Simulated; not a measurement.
**C₂H₂O₂: a spread of methods and bases**

How do the results and run time of C₂H₂O₂ respond when the settings are drawn wide?

The runs use an electronic-structure code, Gaussian basis; the settings change from run to run.

## (1) The molecule

The geometry comes from an earlier relaxation with PBE0-D4 in a triple-zeta def2 set; it is a stationary point.

SMILES `O=C1CO1`, 6 atoms, charge 0, spin multiplicity 1.

Atoms are counted from 1 here; the program's logs count them from 0.

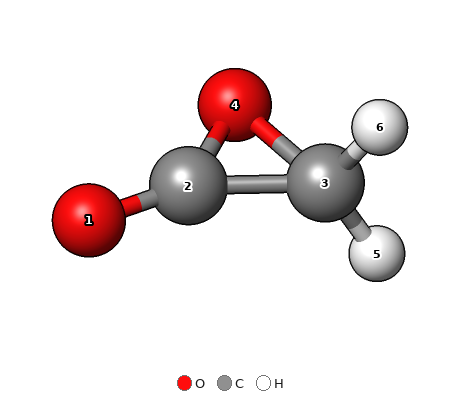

The structure; oxygen red, carbon grey, hydrogen white; atoms are numbered from 1 in the order of the file.

## (2) r2SCAN50/ANO-RCC-VTZP

Set apart from the defaults: D4 dispersion.

Contents of in.yaml:

```yaml
crystal:
  periodic: [false, false, false]
  atoms:
    - {symbol: O, position_ang: [-0.715950, -1.717637, 0.667971]}
    - {symbol: C, position_ang: [-0.355641, -0.735118, 0.121236]}
    - {symbol: C, position_ang: [0.322879, 0.532565, 0.020006]}
    - {symbol: O, position_ang: [-0.451761, -0.161005, -1.067017]}
    - {symbol: H, position_ang: [1.391039, 0.574861, -0.165517]}
    - {symbol: H, position_ang: [-0.148465, 1.442234, 0.377020]}
basis:
  gaussian: {orbitals: ANO-RCC-VTZP}
hamiltonian: {xc: {name: r2SCAN50}, dispersion: d4}
```

Run with:

```sh
$ dft run in.yaml --threads 2 --pin off --events-out ev --progress --plain --max-ram 4352MiB
```

Standard output:

```text
Functional definition: r2SCAN50
  name "r2SCAN50"
  cite "Bursch, Neugebauer, Ehlert & Grimme, J. Chem. Phys. 156, 134105 (2022) doi:10.1063/5.0086040"
  cite "Furness, Kaplan, Ning, Perdew & Sun, J. Phys. Chem. Lett. 11, 8208 (2020) doi:10.1021/acs.jpclett.0c02405"
  cite "Furness, Kaplan, Ning, Perdew & Sun, J. Phys. Chem. Lett. 11, 9248 (2020) doi:10.1021/acs.jpclett.0c03077"
  parent r2scan
  parameter a = 0.5
  parameter k0 = 0.174
  parameter k1 = 0.065
  parameter a1 = 4.9479
  exchange = (1 - a)*r2scan_x(k0 = k0, k1 = k1, a1 = a1) + a*exact_x
  correlation = r2scan_c
1114 factors; their error is unknown
mean field evaluation 1: about -6197.4545 eV, gradient 4.1e1 eV
mean field evaluation 2: about -6196.9829 eV, gradient 4.6e1 eV
mean field evaluation 4: about -6200.2687 eV, gradient 2.0e0 eV
mean field evaluation 8: about -6200.2772 eV, gradient 5.5e-2 eV
mean field evaluation 16: about -6200.3108 eV, gradient 3.2e-5 eV
mean field -6200.31080412 eV, -227.8572193298 hartree, gradient 3.2e-5 eV, S^2 0.000000; 0 other end points of the search recorded, 0 dependent functions left out
reference -6200.31081550 eV, -227.8572197479 hartree; 15, 15 occupied and 133, 133 virtual orbitals, 1114 factors
Total energy: -6200.33357785 eV, -227.8580562489 hartree
Relativity: scalar
```

Wall time 3 s (2 threads of Intel Xeon at 2.60GHz, shared host); peak memory 0.27 GiB.

## (3) RPBE/pcseg-2

Options: finite nuclei, high accuracy.

in.yaml, as its differences from that of step 2:

```diff
@@ -10,3 +10,5 @@
 basis:
-  gaussian: {orbitals: ANO-RCC-VTZP}
-hamiltonian: {xc: {name: r2SCAN50}, dispersion: d4}
+  gaussian: {orbitals: pcseg-2, nuclear_model: gaussian}
+hamiltonian: {xc: {name: RPBE}}
+accuracy: high
+output: {forces: true}
```

Launched as before.

Standard output, cut to the lines that bear on the results:

```text
Functional definition: RPBE
  name "RPBE"
  cite "Hammer, Hansen & Nørskov, Phys. Rev. B 59, 7413 (1999) doi:10.1103/PhysRevB.59.7413"
  cite "Perdew, Burke & Ernzerhof, Phys. Rev. Lett. 77, 3865 (1996) doi:10.1103/PhysRevLett.77.3865"
[...]
2628 factors; integrals over basis functions are off by at most 3.0e-9 eV
[...]
mean field -6201.76634375 eV, -227.9107094245 hartree, gradient 4.7e-8 eV, S^2 0.000000; 0 other end points of the search recorded, 0 dependent functions left out
[...]
reference -6201.76634720 eV, -227.9107095512 hartree; 15, 15 occupied and 133, 133 virtual orbitals, 2628 factors
Total energy: -6201.76634720 eV, -227.9107095512 hartree
Atom 0 at    -0.715950    -1.717637     0.667971 Å, force    -0.525603    -1.452053     0.828715 eV/Å
Atom 1 at    -0.355641    -0.735118     0.121236 Å, force     0.298391     0.391965     0.222446 eV/Å
Atom 2 at     0.322879     0.532565     0.020006 Å, force     0.480590     0.581768     0.438612 eV/Å
Atom 3 at    -0.451761    -0.161005    -1.067017 Å, force    -0.445409     0.167486    -1.537248 eV/Å
Atom 4 at     1.391039     0.574861    -0.165517 Å, force     0.268387     0.057833    -0.038881 eV/Å
Atom 5 at    -0.148465     1.442234     0.377020 Å, force    -0.076357     0.253002     0.086357 eV/Å
Dipole moment:     0.321842     0.558243     0.020872 e Å
```

Run time: 6 s. Hardware: 2 threads of Intel Xeon at 2.60GHz, shared host; peak memory 0.48 GiB.

Largest force 1.753 eV/Å, dipole 3.10 D.

## (4) B97M-V/def2-mTZVP

in.yaml, as its differences from that of step 3:

```diff
@@ -10,5 +10,4 @@
 basis:
-  gaussian: {orbitals: pcseg-2, nuclear_model: gaussian}
-hamiltonian: {xc: {name: RPBE}}
-accuracy: high
+  gaussian: {orbitals: def2-mTZVP}
+hamiltonian: {xc: {name: B97M-V}}
 output: {forces: true}
```

The command is unchanged.

Standard output, cut to the lines that bear on the results:

```text
Functional definition: B97M-V
  name "B97M-V"
  cite "Mardirossian & Head-Gordon, J. Chem. Phys. 142, 074111 (2015) doi:10.1063/1.4907719"
  cite "Becke, J. Chem. Phys. 107, 8554 (1997) doi:10.1063/1.475007"
  cite "Vydrov & Van Voorhis, J. Chem. Phys. 133, 244103 (2010) doi:10.1063/1.3521275"
  # Of w^i u^j: cxij and so on, Table III.
[...]
  gx(w, u) = cx00 + cx01*u + cx02*u^2 + (cx10 + cx11*u)*w
  gss(w, u) = css00 + css02*u^2 + css10*w + (css32*w^3 + css42*w^4)*u^2
  gos(w, u) = cos00 + cos01*u + cos03*u^3 + cos10*w + cos32*w^3*u^2
[...]
      + integral(e_c_pw_mod_opposite_spin*gos(b97_w_opposite, b97_u_opposite)) + vv10(b, c)
760 factors; their error is unknown
[...]
mean field -6200.01892321 eV, -227.8464929043 hartree, gradient 6.4e-6 eV, S^2 0.000000; 0 other end points of the search recorded, 0 dependent functions left out
[...]
reference -6200.01896387 eV, -227.8464943982 hartree; 15, 15 occupied and 77, 77 virtual orbitals, 760 factors
Total energy: -6200.01896387 eV, -227.8464943982 hartree
Atom 0 at    -0.715950    -1.717637     0.667971 Å, force    -0.124536    -0.337239     0.186318 eV/Å
Atom 1 at    -0.355641    -0.735118     0.121236 Å, force     0.232503     0.425019    -0.017170 eV/Å
Atom 2 at     0.322879     0.532565     0.020006 Å, force     0.105817     0.002985     0.301488 eV/Å
Atom 3 at    -0.451761    -0.161005    -1.067017 Å, force    -0.155938    -0.029773    -0.403302 eV/Å
Atom 4 at     1.391039     0.574861    -0.165517 Å, force    -0.153401     0.039180     0.008233 eV/Å
Atom 5 at    -0.148465     1.442234     0.377020 Å, force     0.095555    -0.100172    -0.075567 eV/Å
Dipole moment:     0.328917     0.567959     0.025416 e Å
```

Wall time 2.6 s (2 threads of Intel Xeon at 2.60GHz, shared host).

Largest force 0.485 eV/Å, dipole 3.15 D.

## (5) B2GP-PLYP/6-31G

Options: density fitting with cc-pVTZ-jkfit, a grid of angular degree 47.

in.yaml, as its differences from that of step 4:

```diff
@@ -10,4 +10,4 @@
 basis:
-  gaussian: {orbitals: def2-mTZVP}
-hamiltonian: {xc: {name: B97M-V}}
+  gaussian: {orbitals: 6-31G, fitting: {mean_field: cc-pVTZ-jkfit}, final_grid: {core_spheres: 20, valence_spheres: 16, degree: 47}}
+hamiltonian: {xc: {name: B2GP-PLYP}}
 output: {forces: true}
```

Same command.

Standard output, cut to the lines that bear on the results:

```text
Functional definition: B2GP-PLYP
  name "B2GP-PLYP"
  cite "Karton, Tarnopolsky, Lamère, Schatz & Martin, J. Phys. Chem. A 112, 12868 (2008) doi:10.1021/jp801805p"
  cite "Becke, Phys. Rev. A 38, 3098 (1988) doi:10.1103/PhysRevA.38.3098"
  cite "Lee, Yang & Parr, Phys. Rev. B 37, 785 (1988) doi:10.1103/PhysRevB.37.785"
[...]
376 factors; integrals over basis functions are off by at most 3.3e-3 eV
[...]
mean field -6181.35021016 eV, -227.1604303538 hartree, gradient 6.7e-6 eV, S^2 0.000000; 0 other end points of the search recorded, 0 dependent functions left out
4 core orbitals not correlated: weight in the atoms' cores, before any rotation towards them, 1.000 or more for the frozen orbitals, at most 0.000 for the correlated occupied ones
reference -6181.35027997 eV, -227.1604329191 hartree; 11, 11 occupied and 25, 25 virtual orbitals, 376 factors
second order -14.08227513 eV of doubles, -0.00000000 eV of singles
[...]
Total energy: -6186.41989901 eV, -227.3467379827 hartree
Atom 0 at    -0.715950    -1.717637     0.667971 Å, force    -1.017126    -2.846970     1.661592 eV/Å
Atom 1 at    -0.355641    -0.735118     0.121236 Å, force     0.856851     1.133661     0.621918 eV/Å
Atom 2 at     0.322879     0.532565     0.020006 Å, force     1.329751     1.535181     1.321781 eV/Å
Atom 3 at    -0.451761    -0.161005    -1.067017 Å, force    -1.201419     0.176756    -3.693631 eV/Å
Atom 4 at     1.391039     0.574861    -0.165517 Å, force    -0.106413     0.069124     0.085275 eV/Å
Atom 5 at    -0.148465     1.442234     0.377020 Å, force     0.138357    -0.067753     0.003064 eV/Å
Dipole moment:     0.370202     0.580400     0.122492 e Å
```

Wall time 1.8 s (2 threads of Intel Xeon at 2.60GHz, shared host).

Largest force 3.888 eV/Å, dipole 3.36 D.

## (6) r2SCAN50/def2-TZVPP

Set apart from the defaults: D3(BJ) with three-body dispersion.

in.yaml, as its differences from that of step 5:

```diff
@@ -10,4 +10,3 @@
 basis:
-  gaussian: {orbitals: 6-31G, fitting: {mean_field: cc-pVTZ-jkfit}, final_grid: {core_spheres: 20, valence_spheres: 16, degree: 47}}
-hamiltonian: {xc: {name: B2GP-PLYP}}
-output: {forces: true}
+  gaussian: {orbitals: def2-TZVPP}
+hamiltonian: {xc: {name: r2SCAN50}, dispersion: d3bjatm}
```

The command is unchanged.

Standard output, cut to the lines that bear on the results:

```text
Functional definition: r2SCAN50
  name "r2SCAN50"
  cite "Bursch, Neugebauer, Ehlert & Grimme, J. Chem. Phys. 156, 134105 (2022) doi:10.1063/5.0086040"
  cite "Furness, Kaplan, Ning, Perdew & Sun, J. Phys. Chem. Lett. 11, 8208 (2020) doi:10.1021/acs.jpclett.0c02405"
  cite "Furness, Kaplan, Ning, Perdew & Sun, J. Phys. Chem. Lett. 11, 9248 (2020) doi:10.1021/acs.jpclett.0c03077"
  parent r2scan
[...]
914 factors; their error is unknown
[...]
mean field -6196.45558751 eV, -227.7155427324 hartree, gradient 3.1e-5 eV, S^2 0.000000; 0 other end points of the search recorded, 0 dependent functions left out
reference -6196.45559206 eV, -227.7155428999 hartree; 15, 15 occupied and 137, 137 virtual orbitals, 914 factors
Total energy: -6196.47973446 eV, -227.7164301165 hartree
```

It took 2 s on 2 threads of Intel Xeon at 2.60GHz, shared host; peak memory 0.29 GiB.

## (7) B2PLYP/cc-pVTZ

This run has atoms shaken by 0.15 Å.

Contents of in.yaml:

```yaml
crystal:
  periodic: [false, false, false]
  atoms:
    - {symbol: O, position_ang: [-0.728317, -1.700620, 0.544340]}
    - {symbol: C, position_ang: [-0.405808, -0.749351, 0.219196]}
    - {symbol: C, position_ang: [0.343107, 0.309067, -0.112430]}
    - {symbol: O, position_ang: [-0.625363, -0.234007, -0.851033]}
    - {symbol: H, position_ang: [1.572867, 0.599575, -0.213532]}
    - {symbol: H, position_ang: [-0.230016, 1.344644, 0.318031]}
basis:
  gaussian: {orbitals: cc-pVTZ}
hamiltonian: {xc: {name: B2PLYP}}
output: {forces: true}
```

Launched as before.

Standard output, cut to the lines that bear on the results:

```text
Functional definition: B2PLYP
  name "B2PLYP"
  cite "Grimme, J. Chem. Phys. 124, 034108 (2006) doi:10.1063/1.2148954"
  cite "Becke, Phys. Rev. A 38, 3098 (1988) doi:10.1103/PhysRevA.38.3098"
  cite "Lee, Yang & Parr, Phys. Rev. B 37, 785 (1988) doi:10.1103/PhysRevB.37.785"
[...]
876 factors; integrals over basis functions are off by at most 1.1e-3 eV
[...]
mean field -6186.23272379 eV, -227.3398594202 hartree, gradient 1.8e-6 eV, S^2 0.000000; 0 other end points of the search recorded, 0 dependent functions left out
4 core orbitals not correlated: weight in the atoms' cores, before any rotation towards them, 1.000 or more for the frozen orbitals, at most 0.000 for the correlated occupied ones
reference -6186.23284180 eV, -227.3398637571 hartree; 11, 11 occupied and 133, 133 virtual orbitals, 876 factors
second order -24.81357245 eV of doubles, -0.00000000 eV of singles
[...]
Total energy: -6192.93250637 eV, -227.5860718885 hartree
Atom 0 at    -0.728317    -1.700620     0.544340 Å, force    -5.795792   -18.069394     9.169510 eV/Å
Atom 1 at    -0.405808    -0.749351     0.219196 Å, force     4.794716     7.689008    -0.310961 eV/Å
Atom 2 at     0.343107     0.309067    -0.112430 Å, force     5.720195    11.186688     4.628138 eV/Å
Atom 3 at    -0.625363    -0.234007    -0.851033 Å, force    -3.577347     2.936950   -12.256648 eV/Å
Atom 4 at     1.572867     0.599575    -0.213532 Å, force    -3.588871    -1.605941    -0.633207 eV/Å
Atom 5 at    -0.230016     1.344644     0.318031 Å, force     2.447099    -2.137312    -0.596831 eV/Å
Dipole moment:     0.322843     0.461208     0.002724 e Å
```

It took 4.7 s on 2 threads of Intel Xeon at 2.60GHz, shared host; peak memory 0.49 GiB.

Largest force 21.075 eV/Å, dipole 2.70 D.

## (8) SVWN5/ANO-RCC-VTZP

Set apart from the defaults: high accuracy.

Contents of in.yaml:

```yaml
crystal:
  periodic: [false, false, false]
  atoms:
    - {symbol: O, position_ang: [-0.715950, -1.717637, 0.667971]}
    - {symbol: C, position_ang: [-0.355641, -0.735118, 0.121236]}
    - {symbol: C, position_ang: [0.322879, 0.532565, 0.020006]}
    - {symbol: O, position_ang: [-0.451761, -0.161005, -1.067017]}
    - {symbol: H, position_ang: [1.391039, 0.574861, -0.165517]}
    - {symbol: H, position_ang: [-0.148465, 1.442234, 0.377020]}
basis:
  gaussian: {orbitals: ANO-RCC-VTZP}
hamiltonian: {xc: {name: SVWN5}}
accuracy: high
```

The command is unchanged.

Standard output:

```text
Functional definition: SVWN5
  name "SVWN5"
  cite "Dirac, Proc. Camb. Phil. Soc. 26, 376 (1930) doi:10.1017/S0305004100016108"
  cite "Slater, Phys. Rev. 81, 385 (1951) doi:10.1103/PhysRev.81.385"
  cite "Vosko, Wilk & Nusair, Can. J. Phys. 58, 1200 (1980) doi:10.1139/p80-159"
  exchange = slater_x
  correlation = vwn5_c
2799 factors; integrals over basis functions are off by at most 2.8e-9 eV
mean field evaluation 1: about -6151.3746 eV, gradient 5.8e1 eV
mean field evaluation 2: about -6140.1895 eV, gradient 9.7e1 eV
mean field evaluation 4: about -6157.4135 eV, gradient 7.5e0 eV
mean field evaluation 8: about -6157.5090 eV, gradient 3.6e-1 eV
mean field evaluation 16: about -6157.5093 eV, gradient 4.0e-6 eV
mean field -6157.50925416 eV, -226.2842913807 hartree, gradient 4.2e-8 eV, S^2 0.000000; 0 other end points of the search recorded, 0 dependent functions left out
reference -6157.50925987 eV, -226.2842915907 hartree; 15, 15 occupied and 133, 133 virtual orbitals, 2799 factors
Total energy: -6157.50925987 eV, -226.2842915907 hartree
Relativity: scalar
```

Run time: 35 s. Hardware: 2 threads of Intel Xeon at 2.60GHz, shared host; peak memory 0.53 GiB.

## (9) RPA/pcseg-2

Set apart from the defaults: a point charge of 0.50 e beside it.

in.yaml, as its differences from that of step 8:

```diff
@@ -10,4 +10,4 @@
 basis:
-  gaussian: {orbitals: ANO-RCC-VTZP}
-hamiltonian: {xc: {name: SVWN5}}
-accuracy: high
+  gaussian: {orbitals: pcseg-2, point_charges: [{charge: 0.50, position_ang: [4.036, 0.839, 0.028]}]}
+hamiltonian: {xc: {name: HF}}
+correlation: {method: rpa}
```

Launched as before.

Standard output:

```text
Functional definition: HF
  name "HF"
  cite "Fock, Z. Phys. 61, 126 (1930) doi:10.1007/BF01340294"
  parent pbe
  exchange = exact_x
  correlation = 0
897 factors; integrals over basis functions are off by at most 1.1e-3 eV
mean field evaluation 1: about -6164.4417 eV, gradient 3.7e1 eV
mean field evaluation 2: about -6164.4489 eV, gradient 3.7e1 eV
mean field evaluation 4: about -6167.1621 eV, gradient 3.7e0 eV
mean field evaluation 8: about -6167.2147 eV, gradient 2.8e-1 eV
mean field -6167.21522751 eV, -226.6409793222 hartree, gradient 6.7e-6 eV, S^2 0.000000; 0 other end points of the search recorded, 0 dependent functions left out
4 core orbitals not correlated: weight in the atoms' cores, before any rotation towards them, 1.000 or more for the frozen orbitals, at most 0.000 for the correlated occupied ones
reference -6167.21522751 eV, -226.6409793222 hartree; 11, 11 occupied and 133, 133 virtual orbitals, 897 factors
Total energy: -6190.68485114 eV, -227.5034720825 hartree
```

Run time: 1.3 s. Hardware: 2 threads of Intel Xeon at 2.60GHz, shared host.

## (10) B97M-V/aug-cc-pVDZ

Options: atoms shaken by 0.03 Å.

Contents of in.yaml:

```yaml
crystal:
  periodic: [false, false, false]
  atoms:
    - {symbol: O, position_ang: [-0.769885, -1.706701, 0.651645]}
    - {symbol: C, position_ang: [-0.368518, -0.712963, 0.077103]}
    - {symbol: C, position_ang: [0.320100, 0.537616, 0.009702]}
    - {symbol: O, position_ang: [-0.459673, -0.198065, -1.047593]}
    - {symbol: H, position_ang: [1.402787, 0.588192, -0.204607]}
    - {symbol: H, position_ang: [-0.174821, 1.426993, 0.356155]}
basis:
  gaussian: {orbitals: aug-cc-pVDZ}
hamiltonian: {xc: {name: B97M-V}}
output: {forces: true}
```

Same command.

Standard output, cut to the lines that bear on the results:

```text
Functional definition: B97M-V
  name "B97M-V"
  cite "Mardirossian & Head-Gordon, J. Chem. Phys. 142, 074111 (2015) doi:10.1063/1.4907719"
  cite "Becke, J. Chem. Phys. 107, 8554 (1997) doi:10.1063/1.475007"
  cite "Vydrov & Van Voorhis, J. Chem. Phys. 133, 244103 (2010) doi:10.1063/1.3521275"
  # Of w^i u^j: cxij and so on, Table III.
[...]
  gx(w, u) = cx00 + cx01*u + cx02*u^2 + (cx10 + cx11*u)*w
  gss(w, u) = css00 + css02*u^2 + css10*w + (css32*w^3 + css42*w^4)*u^2
  gos(w, u) = cos00 + cos01*u + cos03*u^3 + cos10*w + cos32*w^3*u^2
[...]
      + integral(e_c_pw_mod_opposite_spin*gos(b97_w_opposite, b97_u_opposite)) + vv10(b, c)
918 factors; their error is unknown
[...]
mean field -6198.58423329 eV, -227.7937690221 hartree, gradient 2.6e-5 eV, S^2 0.000000; 0 other end points of the search recorded, 0 dependent functions left out
[...]
reference -6198.58431169 eV, -227.7937719033 hartree; 15, 15 occupied and 95, 95 virtual orbitals, 918 factors
Total energy: -6198.58431169 eV, -227.7937719033 hartree
Atom 0 at    -0.769885    -1.706701     0.651645 Å, force     0.652729     1.329732    -0.646015 eV/Å
Atom 1 at    -0.368518    -0.712963     0.077103 Å, force    -0.658809    -3.892831     4.709145 eV/Å
Atom 2 at     0.320100     0.537616     0.009702 Å, force     1.348823     0.436380     0.272486 eV/Å
Atom 3 at    -0.459673    -0.198065    -1.047593 Å, force    -0.556546     1.761763    -4.470772 eV/Å
Atom 4 at     1.402787     0.588192    -0.204607 Å, force    -0.682537    -0.022310     0.122188 eV/Å
Atom 5 at    -0.174821     1.426993     0.356155 Å, force    -0.103660     0.387266     0.012968 eV/Å
Dipole moment:     0.364948     0.662441    -0.065558 e Å
```

It took 3.8 s on 2 threads of Intel Xeon at 2.60GHz, shared host.

Largest force 6.145 eV/Å, dipole 3.65 D.

## (11) The runs in one table

| level | charge | multiplicity | geometry | functions | energy (eV) | time |
| --- | --- | --- | --- | --- | --- | --- |
| r2SCAN50/ANO-RCC-VTZP | 0 | 1 | relaxed | 148 | -6200.334 | 3 s |
| RPBE/pcseg-2 | 0 | 1 | relaxed | 148 | -6201.766 | 6 s |
| B97M-V/def2-mTZVP | 0 | 1 | relaxed | 92 | -6200.019 | 2.6 s |
| B2GP-PLYP/6-31G | 0 | 1 | relaxed | 40 | -6186.420 | 1.8 s |
| r2SCAN50/def2-TZVPP | 0 | 1 | relaxed | 152 | -6196.480 | 2 s |
| B2PLYP/cc-pVTZ | 0 | 1 | shaken | 148 | -6192.933 | 4.7 s |
| SVWN5/ANO-RCC-VTZP | 0 | 1 | relaxed | 148 | -6157.509 | 35 s |
| RPA/pcseg-2 | 0 | 1 | relaxed, point charge | 148 | -6190.685 | 1.3 s |
| B97M-V/aug-cc-pVDZ | 0 | 1 | shaken | 110 | -6198.584 | 3.8 s |

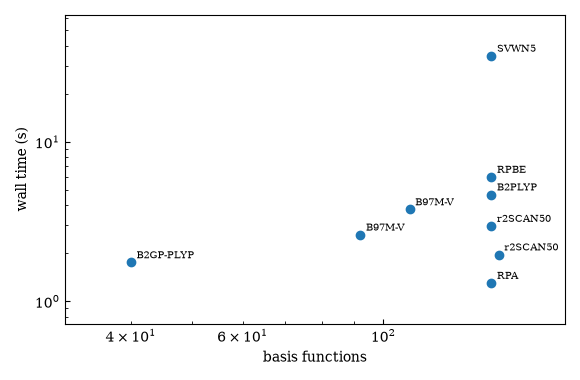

Wall time against the number of basis functions (shared host).

## (12) Outcome

| quantity | value |
| --- | --- |
| runs | 9 |
| quickest | RPA/pcseg-2, 1.3 s |
| slowest | SVWN5/ANO-RCC-VTZP, 35 s |
| spread of total energies, same state and geometry | 44.3 eV |
| dipole, same state and geometry | 3.10 to 3.36 D |

Run time spans a factor of 27, from RPA/pcseg-2 to SVWN5/ANO-RCC-VTZP. The jobs differ in tasks and options as well as level. The totals spread over 44 eV; they can't be compared across methods or bases. At the PBE0-D4/def2-TZVP geometry and in the same state, runs without warnings or point charges leave forces up to 3.89 eV/Å (B2GP-PLYP/6-31G), against 21.1 eV/Å where the atoms were moved. At that geometry and state the dipole changes by 8 % between the lowest and highest value.
